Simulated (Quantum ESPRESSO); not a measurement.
## CaF2 (Fluorite): from Born charge to LO-TO splitting

Wanted: the LO mode of CaF2 (Fluorite) from the TO mode and the field response.

Program: Quantum ESPRESSO 7.5. Level of theory: DFT LDA, scalar-relativistic, plane waves, PseudoDojo norm-conserving pseudopotentials. Results are calculated unless marked as measured.

**1. The relaxed structure**

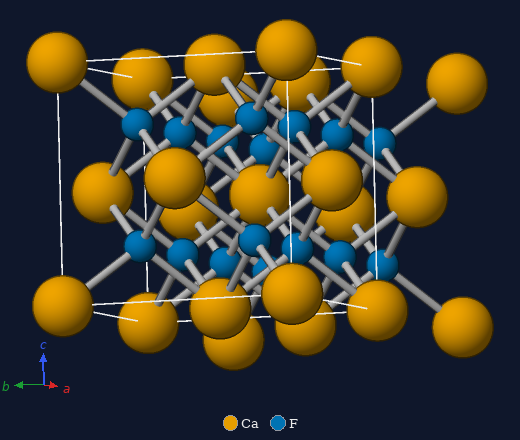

The cell as given, from a free direction (calcium orange, fluorine blue). 2×1×1 cells are drawn. This picture shows the conventional cell, with its axes. Some periodic images of atoms are drawn too.

Coordinates:

```cif
data_structure
_symmetry_space_group_name_H-M 'P 1'
_symmetry_Int_Tables_number 1
_cell_length_a 3.7621
_cell_length_b 3.7621
_cell_length_c 3.7621
_cell_angle_alpha 60.000
_cell_angle_beta 60.000
_cell_angle_gamma 60.000
_cell_volume 37.65
loop_
_atom_site_label
_atom_site_type_symbol
_atom_site_fract_x
_atom_site_fract_y
_atom_site_fract_z
_atom_site_occupancy
Ca1 Ca 0.00000 0.00000 0.00000 1
F2 F 0.75000 0.75000 0.75000 1
F3 F 0.25000 0.25000 0.25000 1
```

This is the cell after its relaxation at this level of theory, not the database cell from which that began.

**2. What the response run gave**

A linear-response run on the relaxed cell, with the response to an electric field; only its zone-centre results are used. Cutoff 92 Ry, k mesh 8×8×8.

The log of the run:

```text
[banners, grids, parts of the stress and lines that vanish by symmetry left out]
Program PHONON v.7.5
     Reading xml data from directory:

[...]
Exchange-correlation= PW
                           (   1   4   0   0   0   0   0)
[...]
kinetic-energy cut-off    =      92.0000  Ry
     charge density cut-off    =     368.0000  Ry
     convergence threshold     =      1.0E-18
[...]
Exchange-correlation= PW
                           (   1   4   0   0   0   0   0)
[...]
q = (   0.0000000   0.0000000   0.0000000 )
     49 Sym.Ops. (with q -> -q+G )
     G cutoff =  942.2784  (  30395 G-vectors)     FFT grid: ( 45, 45, 45)
     number of k points=    29
[...]
Mode symmetry, O_h (m-3m)  point group:
[...]
Dielectric constant
[...]
End of electric fields calculation
          Dielectric constant in cartesian axis
          (       2.364580814       0.000000000      -0.000000000 )
          (       0.000000000       2.364580814       0.000000000 )
          (      -0.000000000       0.000000000       2.364580814 )
          Effective charges (d Force / dE) in cartesian axis without acoustic sum rule applied (asr)
           atom    1  Ca    Mean Z*:        2.38216
      Ex  (        2.38216        0.00000        0.00000 )
      Ey  (       -0.00000        2.38216       -0.00000 )
      Ez  (        0.00000       -0.00000        2.38216 )
           atom    2  F     Mean Z*:       -1.19095
      Ex  (       -1.19095        0.00000        0.00000 )
      Ey  (        0.00000       -1.19095        0.00000 )
      Ez  (        0.00000        0.00000       -1.19095 )
           atom    3  F     Mean Z*:       -1.19095
      Ex  (       -1.19095        0.00000       -0.00000 )
      Ey  (        0.00000       -1.19095       -0.00000 )
      Ez  (       -0.00000        0.00000       -1.19095 )
          Effective charges Sum: Mean:        0.00025
[...]
Effective charges (d Force / dE) in cartesian axis with asr applied:
           atom    1  Ca    Mean Z*:        2.38207
[...]
atom    2  F     Mean Z*:       -1.19104
[...]
atom    3  F     Mean Z*:       -1.19104
[...]
Representation #   1 modes #   1   2   3
[...]
End of self-consistent calculation
     Convergence has been achieved
     Representation #   2 modes #   4   5   6
[...]
End of self-consistent calculation
     Convergence has been achieved
     Representation #   3 modes #   7   8   9
[...]
End of self-consistent calculation
     Convergence has been achieved
[...]
Dielectric constant in cartesian axis
          (       2.364580814       0.000000000      -0.000000000 )
          (       0.000000000       2.364580814       0.000000000 )
          (      -0.000000000       0.000000000       2.364580814 )
          Effective charges (d Force / dE) in cartesian axis without acoustic sum rule applied (asr)
           atom    1  Ca    Mean Z*:        2.38216
      Ex  (        2.38216        0.00000        0.00000 )
      Ey  (       -0.00000        2.38216       -0.00000 )
      Ez  (        0.00000       -0.00000        2.38216 )
           atom    2  F     Mean Z*:       -1.19095
      Ex  (       -1.19095        0.00000        0.00000 )
      Ey  (        0.00000       -1.19095        0.00000 )
      Ez  (        0.00000        0.00000       -1.19095 )
           atom    3  F     Mean Z*:       -1.19095
      Ex  (       -1.19095        0.00000       -0.00000 )
      Ey  (        0.00000       -1.19095       -0.00000 )
      Ez  (       -0.00000        0.00000       -1.19095 )
          Effective charges Sum: Mean:        0.00025
[...]
Effective charges (d Force / dE) in cartesian axis with asr applied:
           atom    1  Ca    Mean Z*:        2.38207
[...]
atom    2  F     Mean Z*:       -1.19104
[...]
atom    3  F     Mean Z*:       -1.19104
[...]
q = (    0.000000000   0.000000000   0.000000000 )
[...]
freq (    1) =      -0.079744 [THz] =      -2.659982 [cm-1]
     freq (    2) =      -0.079744 [THz] =      -2.659982 [cm-1]
     freq (    3) =      -0.079744 [THz] =      -2.659982 [cm-1]
     freq (    4) =       8.358729 [THz] =     278.817186 [cm-1]
     freq (    5) =       8.358729 [THz] =     278.817186 [cm-1]
     freq (    6) =       8.358729 [THz] =     278.817186 [cm-1]
     freq (    7) =      10.180076 [THz] =     339.570799 [cm-1]
     freq (    8) =      10.180076 [THz] =     339.570799 [cm-1]
     freq (    9) =      10.180076 [THz] =     339.570799 [cm-1]
[...]
Mode symmetry, O_h (m-3m)  point group:
     freq (   1-   3) =         -2.7  [cm-1]   --> T_1u G_15  G_4- I
     freq (   4-   6) =        278.8  [cm-1]   --> T_1u G_15  G_4- I
     freq (   7-   9) =        339.6  [cm-1]   --> T_2g G_25' G_5+ R

   JOB DONE.
```

```tsv
quantity	value
cell volume Ω (Å³)	37.651
mass of Ca (u)	40.078
mass of F (u)	18.998
Born charge of Ca, raw (e)	2.382
Born charge of F, raw (e)	-1.191
ε∞	2.365
ω(TO) after the sum rule (cm⁻¹)	278.8
```

**3. The calculation**

The charges must sum to zero over the cell; taking off their mean, 0.000 e, leaves Z* = 2.382 e on Ca. In the polar mode Ca moves against the two F, so the reduced mass is μ = 40.08 × 38.00 / 78.07 = 19.505 u.

A longitudinal wave builds up a field that adds to the restoring force: ω(LO)² = ω(TO)² + 4π Z*² / (μ Ω ε∞), in Hartree atomic units. With μ = 35555 electron masses and Ω = 254.08 bohr³ the second term is 3.3381e-06 Ha², or 160796 cm⁻² (1 Ha = 219474.6 cm⁻¹).

So ω(LO) = √(77746 + 160796) = 488.4 cm⁻¹, and by the Lyddane-Sachs-Teller relation ε₀ = ε∞ (ω(LO)/ω(TO))² = 7.26.

**4. Check against the program**

The analysis program adds the same non-analytic term to the full matrix, here for q along (1 0 0).

The log of the run:

```text
[banners, grids, parts of the stress and lines that vanish by symmetry left out]
[banner, memory and clock lines left out]
Program DYNMAT v.7.5

     Reading Dynamical Matrix from file g.dyn
     ...Force constants read
     ...epsilon and Z* read

     Polarizability (A^3 units)
     multiply by 0.687351 for Clausius-Mossotti correction
         4.088552    0.000000   -0.000000
         0.000000    4.088552    0.000000
        -0.000000    0.000000    4.088552

     IR activities are in (D/A)^2/amu units

# mode   [cm-1]    [THz]      IR
    1     -0.00   -0.0000    0.0000
    2     -0.00   -0.0000    0.0000
[...]
8    339.59   10.1806    0.0000
    9    488.40   14.6419    6.7118

[end of the log left out, with the tail of the file of modes that dynmat.x writes under the same name]
```

ε₀ comes from the program's run without a direction of q.

```tsv
quantity	by hand	program
ω(LO) (cm⁻¹)	488.4	488.4
ε₀	7.26	7.25
```

**5. Summary of results**

| Item | Value |
| --- | --- |
| TO mode | 278.8 cm⁻¹ |
| LO mode | 488.4 cm⁻¹ |
| static dielectric constant | 7.255 |

In words: The LO mode of CaF2 (Fluorite) lies at 488 cm⁻¹, 210 cm⁻¹ above the TO mode; the formula meets the program within 0.1 cm⁻¹, as it must for a cubic crystal with one polar mode. ω(LO)² − ω(TO)² goes with Z*²/ε∞: an error of 5 % in ε∞ would move the LO mode by 7.9 cm⁻¹, and semilocal functionals tend to overestimate ε∞. These are harmonic values at zero temperature, at the volume of this functional, for the structure held cubic; stability elsewhere in the zone is no part of this calculation.

Wall times in the study that this comes from, which may hold more runs than are used here (LDA, CaF2, 3 atoms, k-mesh 8×8×8, cutoff 92 Ry), on shared hosts:

| program | run | hardware | runs | wall time |
| --- | --- | --- | --- | --- |
| Quantum ESPRESSO's pw.x | SCF | 4 MPI ranks of Arm Neoverse V1 | 1 | 14 s |
| Quantum ESPRESSO's ph.x | phonons by linear response | 4 MPI ranks of Arm Neoverse V1 | 1 | 4.4 min |
| Quantum ESPRESSO's dynmat.x | zone-centre modes, IR and Raman | 1 thread of Arm Neoverse V1 | 2 | 0.46 s each |

Each time is that of one step. Some steps read the files of earlier runs, which need not all be listed here.

[Host names and launcher messages were left out of these logs when they were recorded.]

[Logs are printed without paths, hosts, clocks, repeated set-up lines and the standing remarks that a program may print on its own settings, such as how far it seeks lower states.]

[Hosts, paths, dates, database ids (printed as entryN), source tags and the programs' standing remarks are cut or masked in the printed files.]
